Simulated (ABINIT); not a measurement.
# HfS₂: electron bands

HfS₂ (space group P3̄m1, No. 164), a = 3.640 Å and c = 6.056 Å. The plot shows bands calculated in ABINIT with the PBE functional (a plane-wave cutoff of 680 eV). Dots are the computed points. Zero is the top of the valence band.

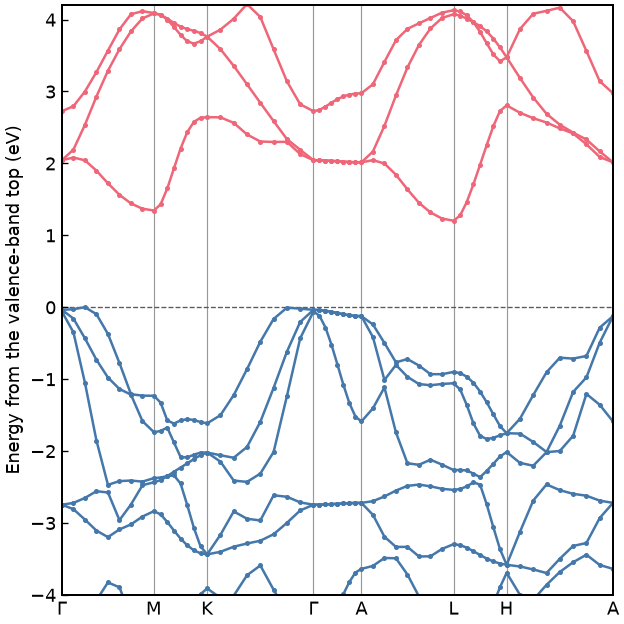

**Where on the path is the highest filled state?** Between Γ and M (about 25 % of the way from Γ). Another maximum, between Γ and K (about 25 % of the way from Γ), lies only 7 meV lower.

**Where is the bottom of the conduction band?** At L.

**Is the gap on this path direct, and how large is it?** Indirect, 1.20 eV; the smallest vertical gap is 2.00 eV.

Gaps from PBE tend to fall short of measured ones, often by a third or more. Spin–orbit coupling is left out; with Hf in the crystal it would split and shift some of these bands, gaps included.

Measured cost of this study's runs, whether or not they are used above (ABINIT, PBE, HfS2, 3 atoms, cutoff 25 Ha), all on 8 MPI ranks of AMD EPYC 7R43 (Zen 3), shared host:

| run | k-mesh | wall time |
| --- | --- | --- |
| SCF | 6×6×4 | 17 s |
| bands | – | 24 s |

Each time is that of one step. Some steps read the files of earlier runs, which need not all be listed here.
